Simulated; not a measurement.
# GaSi3H9: one molecule under many settings

How do the results and run time of GaSi3H9 respond when the settings are drawn wide?

The runs use an electronic-structure code, Gaussian basis; the settings change from run to run.

**1. The relaxed structure**

An earlier PBE0-D4 in a triple-zeta def2 set relaxation fixed the geometry.

SMILES `[SiH3][Ga]([SiH3])[SiH3]`, 13 atoms, charge 0, spin multiplicity 1.

Atoms are counted from 1 here; the program's logs count them from 0.

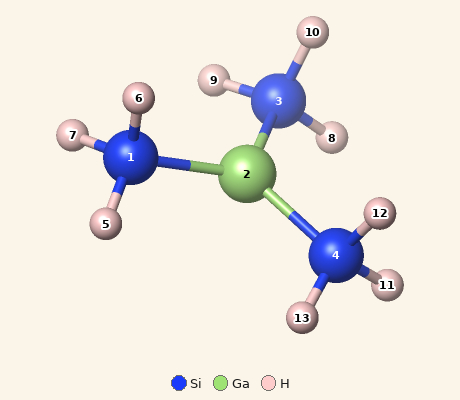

The structure; silicon blue, gallium green, hydrogen pink; atoms are numbered from 1 in the order of the file.

**2. r2SCANh/def2-SVPD**

Set apart from the defaults: D4 dispersion.

in.yaml reads:

```yaml
crystal:
  periodic: [false, false, false]
  atoms:
    - {symbol: Si, position_ang: [-0.419414, 2.193174, -0.922266]}
    - {symbol: Ga, position_ang: [0.052729, -0.024140, -0.077000]}
    - {symbol: Si, position_ang: [1.963557, -0.385429, 1.362483]}
    - {symbol: Si, position_ang: [-1.492794, -1.835103, -0.507896]}
    - {symbol: H, position_ang: [-1.183278, 2.170263, -2.200640]}
    - {symbol: H, position_ang: [-1.256530, 2.902516, 0.089963]}
    - {symbol: H, position_ang: [0.813406, 3.002156, -1.132130]}
    - {symbol: H, position_ang: [2.480460, -1.780393, 1.290326]}
    - {symbol: H, position_ang: [3.089926, 0.543182, 1.067226]}
    - {symbol: H, position_ang: [1.532424, -0.137318, 2.769986]}
    - {symbol: H, position_ang: [-0.832616, -3.170090, -0.492070]}
    - {symbol: H, position_ang: [-2.521657, -1.828770, 0.573719]}
    - {symbol: H, position_ang: [-2.205716, -1.684848, -1.806901]}
basis:
  gaussian: {orbitals: def2-SVPD}
hamiltonian: {xc: {name: r2SCANh}, dispersion: d4}
output: {forces: true}
```

The run is started by

```sh
dft run in.yaml --threads 4 --pin off --events-out ev --progress --plain --max-ram 10444MiB
```

What it wrote, shortened:

```text
Functional definition: r2SCANh
  name "r2SCANh"
  cite "Bursch, Neugebauer, Ehlert & Grimme, J. Chem. Phys. 156, 134105 (2022) doi:10.1063/5.0086040"
  cite "Furness, Kaplan, Ning, Perdew & Sun, J. Phys. Chem. Lett. 11, 8208 (2020) doi:10.1021/acs.jpclett.0c02405"
  cite "Furness, Kaplan, Ning, Perdew & Sun, J. Phys. Chem. Lett. 11, 9248 (2020) doi:10.1021/acs.jpclett.0c03077"
  parent r2scan
[...]
1762 factors; integrals over basis functions are off by at most 1.1e-3 eV
[...]
mean field -76140.29503885 eV, -2798.1042329322 hartree, gradient 1.8e-5 eV, S^2 0.000000; 0 other end points of the search recorded, 0 dependent functions left out
[...]
reference -76140.29505687 eV, -2798.1042335942 hartree; 41, 41 occupied and 141, 141 virtual orbitals, 1762 factors
Total energy: -76140.38328779 eV, -2798.1074760210 hartree
Atom 0 at    -0.419414     2.193174    -0.922266 Å, force     0.033610    -0.121064     0.030288 eV/Å
Atom 1 at     0.052729    -0.024140    -0.077000 Å, force    -0.008743     0.004086     0.014181 eV/Å
Atom 2 at     1.963557    -0.385429     1.362483 Å, force    -0.091685     0.014827    -0.089891 eV/Å
Atom 3 at    -1.492794    -1.835103    -0.507896 Å, force     0.090659     0.091394     0.008846 eV/Å
Atom 4 at    -1.183278     2.170263    -2.200640 Å, force    -0.043654    -0.001279    -0.065872 eV/Å
Atom 5 at    -1.256530     2.902516     0.089963 Å, force    -0.044354     0.035895     0.055088 eV/Å
Atom 6 at     0.813406     3.002156    -1.132130 Å, force     0.065258     0.043461    -0.007442 eV/Å
Atom 7 at     2.480460    -1.780393     1.290326 Å, force     0.024881    -0.075056    -0.001350 eV/Å
Atom 8 at     3.089926     0.543182     1.067226 Å, force     0.058058     0.052036    -0.013778 eV/Å
Atom 9 at     1.532424    -0.137318     2.769986 Å, force    -0.025138     0.013618     0.074174 eV/Å
Atom 10 at    -0.832616    -3.170090    -0.492070 Å, force     0.035035    -0.070637     0.004614 eV/Å
Atom 11 at    -2.521657    -1.828770     0.573719 Å, force    -0.053722     0.002326     0.058634 eV/Å
Atom 12 at    -2.205716    -1.684848    -1.806901 Å, force    -0.040205     0.010393    -0.067493 eV/Å
Dipole moment:     0.023457    -0.009831    -0.035814 e Å
```

It took 6 s on 4 threads of Arm Neoverse V2, shared host; peak memory 0.6 GiB.

Largest force 0.129 eV/Å, dipole 0.21 D.

**3. B97M-V/def2-SVPD**

Edit in.yaml of step 2 so:

```diff
@@ -18,3 +18,3 @@
   gaussian: {orbitals: def2-SVPD}
-hamiltonian: {xc: {name: r2SCANh}, dispersion: d4}
+hamiltonian: {xc: {name: B97M-V}}
 output: {forces: true}
```

Same command.

What it wrote, shortened:

```text
Functional definition: B97M-V
  name "B97M-V"
  cite "Mardirossian & Head-Gordon, J. Chem. Phys. 142, 074111 (2015) doi:10.1063/1.4907719"
  cite "Becke, J. Chem. Phys. 107, 8554 (1997) doi:10.1063/1.475007"
  cite "Vydrov & Van Voorhis, J. Chem. Phys. 133, 244103 (2010) doi:10.1063/1.3521275"
  # Of w^i u^j: cxij and so on, Table III.
[...]
  gx(w, u) = cx00 + cx01*u + cx02*u^2 + (cx10 + cx11*u)*w
  gss(w, u) = css00 + css02*u^2 + css10*w + (css32*w^3 + css42*w^4)*u^2
  gos(w, u) = cos00 + cos01*u + cos03*u^3 + cos10*w + cos32*w^3*u^2
[...]
      + integral(e_c_pw_mod_opposite_spin*gos(b97_w_opposite, b97_u_opposite)) + vv10(b, c)
1675 factors; their error is unknown
[...]
mean field -76126.99553509 eV, -2797.6154851838 hartree, gradient 1.8e-5 eV, S^2 0.000000; 0 other end points of the search recorded, 0 dependent functions left out
[...]
Atom 3 at    -1.492794    -1.835103    -0.507896 Å, force     0.135978     0.128995     0.003892 eV/Å
Atom 4 at    -1.183278     2.170263    -2.200640 Å, force    -0.063019     0.020852    -0.094002 eV/Å
Atom 5 at    -1.256530     2.902516     0.089963 Å, force    -0.070068     0.077188     0.071023 eV/Å
Atom 6 at     0.813406     3.002156    -1.132130 Å, force     0.080454     0.080055    -0.017127 eV/Å
Atom 7 at     2.480460    -1.780393     1.290326 Å, force     0.051233    -0.102299     0.013950 eV/Å
Atom 8 at     3.089926     0.543182     1.067226 Å, force     0.094879     0.065025    -0.002282 eV/Å
Atom 9 at     1.532424    -0.137318     2.769986 Å, force    -0.015328     0.015790     0.124335 eV/Å
Atom 10 at    -0.832616    -3.170090    -0.492070 Å, force     0.029688    -0.111043     0.002941 eV/Å
Atom 11 at    -2.521657    -1.828770     0.573719 Å, force    -0.095653    -0.016941     0.080737 eV/Å
Atom 12 at    -2.205716    -1.684848    -1.806901 Å, force    -0.069353    -0.004347    -0.091870 eV/Å
Dipole moment:     0.027984    -0.011707    -0.042737 e Å
```

Wall time 10 s (4 threads of Arm Neoverse V2, shared host); peak memory 0.39 GiB.

Largest force 0.188 eV/Å, dipole 0.25 D.

**4. B3LYP/cc-pVTZ-DK**

Options: atoms shaken by 0.15 Å, D4 dispersion.

in.yaml reads:

```yaml
crystal:
  periodic: [false, false, false]
  atoms:
    - {symbol: Si, position_ang: [-0.628447, 1.932918, -0.847800]}
    - {symbol: Ga, position_ang: [-0.118861, -0.099148, -0.162112]}
    - {symbol: Si, position_ang: [2.212586, -0.267910, 1.374846]}
    - {symbol: Si, position_ang: [-1.498533, -1.792189, -0.471511]}
    - {symbol: H, position_ang: [-1.099264, 2.077478, -2.360848]}
    - {symbol: H, position_ang: [-0.963697, 2.657385, 0.068971]}
    - {symbol: H, position_ang: [0.695433, 2.960528, -1.294793]}
    - {symbol: H, position_ang: [2.412128, -1.568946, 1.276695]}
    - {symbol: H, position_ang: [2.933562, 0.644245, 1.131180]}
    - {symbol: H, position_ang: [1.424387, -0.039823, 2.843558]}
    - {symbol: H, position_ang: [-0.957443, -2.738524, -0.489406]}
    - {symbol: H, position_ang: [-2.455241, -2.175414, 0.558260]}
    - {symbol: H, position_ang: [-2.630103, -1.571736, -1.705536]}
basis:
  gaussian: {orbitals: cc-pVTZ-DK}
hamiltonian: {xc: {name: B3LYP}, dispersion: d4}
output: {forces: true}
```

The command is unchanged.

What it wrote, shortened:

```text
Functional definition: B3LYP
  name "B3LYP"
  cite "Stephens, Devlin, Chabalowski & Frisch, J. Phys. Chem. 98, 11623 (1994) doi:10.1021/j100096a001"
  cite "Becke, Phys. Rev. A 38, 3098 (1988) doi:10.1103/PhysRevA.38.3098"
  cite "Lee, Yang & Parr, Phys. Rev. B 37, 785 (1988) doi:10.1103/PhysRevB.37.785"
  cite "Vosko, Wilk & Nusair, Can. J. Phys. 58, 1200 (1980) doi:10.1139/p80-159"
[...]
1804 factors; their error is unknown
[...]
mean field -76721.06291342 eV, -2819.4470586640 hartree, gradient 3.2e-5 eV, S^2 0.000000; 0 other end points of the search recorded, 0 dependent functions left out
[...]
reference -76721.06326687 eV, -2819.4470716531 hartree; 41, 41 occupied and 230, 230 virtual orbitals, 1804 factors
Total energy: -76721.62070719 eV, -2819.4675572067 hartree
Relativity: scalar
[...]
Atom 3 at    -1.498533    -1.792189    -0.471511 Å, force   -11.651244    13.358281    -1.363377 eV/Å
Atom 4 at    -1.099264     2.077478    -2.360848 Å, force    -0.543774    -0.185037     1.524270 eV/Å
Atom 5 at    -0.963697     2.657385     0.068971 Å, force    -3.423243     5.281551     6.486004 eV/Å
Atom 6 at     0.695433     2.960528    -1.294793 Å, force    -1.057032    -1.530231     0.780203 eV/Å
Atom 7 at     2.412128    -1.568946     1.276695 Å, force     1.467218    -3.888766    -0.278278 eV/Å
Atom 8 at     2.933562     0.644245     1.131180 Å, force     6.752107     7.580766    -2.148414 eV/Å
Atom 9 at     1.424387    -0.039823     2.843558 Å, force     1.177427    -0.202259    -1.690924 eV/Å
Atom 10 at    -0.957443    -2.738524    -0.489406 Å, force     9.105896   -15.743888    -1.189210 eV/Å
Atom 11 at    -2.455241    -2.175414     0.558260 Å, force    -0.450362     0.452783     0.923233 eV/Å
Atom 12 at    -2.630103    -1.571736    -1.705536 Å, force     1.732386    -0.323796     1.251156 eV/Å
Dipole moment:     0.204674    -0.213986     0.096573 e Å
```

Wall time 6.5 s (4 threads of Arm Neoverse V2, shared host); peak memory 1 GiB.

Largest force 18.226 eV/Å, dipole 1.50 D.

**5. RPBE/6-31G**

This run has multiplicity 3, the search for lower states set to full.

in.yaml reads:

```yaml
crystal:
  periodic: [false, false, false]
  atoms:
    - {symbol: Si, position_ang: [-0.419414, 2.193174, -0.922266]}
    - {symbol: Ga, position_ang: [0.052729, -0.024140, -0.077000]}
    - {symbol: Si, position_ang: [1.963557, -0.385429, 1.362483]}
    - {symbol: Si, position_ang: [-1.492794, -1.835103, -0.507896]}
    - {symbol: H, position_ang: [-1.183278, 2.170263, -2.200640]}
    - {symbol: H, position_ang: [-1.256530, 2.902516, 0.089963]}
    - {symbol: H, position_ang: [0.813406, 3.002156, -1.132130]}
    - {symbol: H, position_ang: [2.480460, -1.780393, 1.290326]}
    - {symbol: H, position_ang: [3.089926, 0.543182, 1.067226]}
    - {symbol: H, position_ang: [1.532424, -0.137318, 2.769986]}
    - {symbol: H, position_ang: [-0.832616, -3.170090, -0.492070]}
    - {symbol: H, position_ang: [-2.521657, -1.828770, 0.573719]}
    - {symbol: H, position_ang: [-2.205716, -1.684848, -1.806901]}
basis:
  gaussian: {orbitals: 6-31G}
magnetization: {spin_polarized: true, initial_magnetization: 2}
hamiltonian: {xc: {name: RPBE}}
scf: {lower_state_search: full}
```

Same command.

What it wrote, shortened:

```text
Functional definition: RPBE
  name "RPBE"
  cite "Hammer, Hansen & Nørskov, Phys. Rev. B 59, 7413 (1999) doi:10.1103/PhysRevB.59.7413"
  cite "Perdew, Burke & Ernzerhof, Phys. Rev. Lett. 77, 3865 (1996) doi:10.1103/PhysRevLett.77.3865"
[...]
958 factors; integrals over basis functions are off by at most 1.9e-4 eV
[...]
mean field -76136.89869885 eV, -2797.9794197394 hartree, gradient 2.8e-6 eV, S^2 2.002861; 17 other end points of the search recorded, 0 dependent functions left out
reference -76136.89876261 eV, -2797.9794220824 hartree; 42, 40 occupied and 44, 46 virtual orbitals, 958 factors
Total energy: -76136.89876261 eV, -2797.9794220824 hartree
```

It took 11 s on 4 threads of Arm Neoverse V2, shared host.

⟨S²⟩ 2.003.

**6. MP2/6-31G**

Set apart from the defaults: high accuracy.

Edit in.yaml of step 5 so:

```diff
@@ -18,4 +18,5 @@
   gaussian: {orbitals: 6-31G}
-magnetization: {spin_polarized: true, initial_magnetization: 2}
-hamiltonian: {xc: {name: RPBE}}
-scf: {lower_state_search: full}
+hamiltonian: {xc: {name: HF}}
+correlation: {method: mp2}
+accuracy: high
+output: {forces: true}
```

Launched as before.

What it wrote, shortened:

```text
Functional definition: HF
  name "HF"
  cite "Fock, Z. Phys. 61, 126 (1930) doi:10.1007/BF01340294"
  parent pbe
[...]
1986 factors; integrals over basis functions are off by at most 8.3e-9 eV
[...]
mean field -76049.42403510 eV, -2794.7647851390 hartree, gradient 2.2e-8 eV, S^2 0.000000; 0 other end points of the search recorded, 0 dependent functions left out
24 core orbitals not correlated: weight in the atoms' cores, before any rotation towards them, 1.000 or more for the frozen orbitals, at most 0.000 for the correlated occupied ones
reference -76049.42403510 eV, -2794.7647851390 hartree; 17, 17 occupied and 45, 45 virtual orbitals, 1986 factors
second order -10.08337104 eV of doubles, -0.00000000 eV of singles
[...]
Total energy: -76059.50740614 eV, -2795.1353421898 hartree
Atom 0 at    -0.419414     2.193174    -0.922266 Å, force     0.002488    -0.058349     0.039967 eV/Å
[...]
Atom 3 at    -1.492794    -1.835103    -0.507896 Å, force     0.032982     0.055326     0.028406 eV/Å
Atom 4 at    -1.183278     2.170263    -2.200640 Å, force    -0.192095     0.010051    -0.335802 eV/Å
Atom 5 at    -1.256530     2.902516     0.089963 Å, force    -0.225720     0.228852     0.243516 eV/Å
Atom 6 at     0.813406     3.002156    -1.132130 Å, force     0.311512     0.219462    -0.066332 eV/Å
Atom 7 at     2.480460    -1.780393     1.290326 Å, force     0.150231    -0.356663    -0.013340 eV/Å
Atom 8 at     3.089926     0.543182     1.067226 Å, force     0.303374     0.229859    -0.070084 eV/Å
Atom 9 at     1.532424    -0.137318     2.769986 Å, force    -0.071752     0.056608     0.392937 eV/Å
Atom 10 at    -0.832616    -3.170090    -0.492070 Å, force     0.159044    -0.352777    -0.005994 eV/Å
Atom 11 at    -2.521657    -1.828770     0.573719 Å, force    -0.297434    -0.035657     0.270301 eV/Å
Atom 12 at    -2.205716    -1.684848    -1.806901 Å, force    -0.187603     0.021864    -0.337978 eV/Å
Dipole moment:     0.019512    -0.008230    -0.029738 e Å
```

Wall time 3.6 s (4 threads of Arm Neoverse V2, shared host); peak memory 0.33 GiB.

Largest force 0.403 eV/Å, dipole 0.18 D.

(Continued in part 2 of 2.)
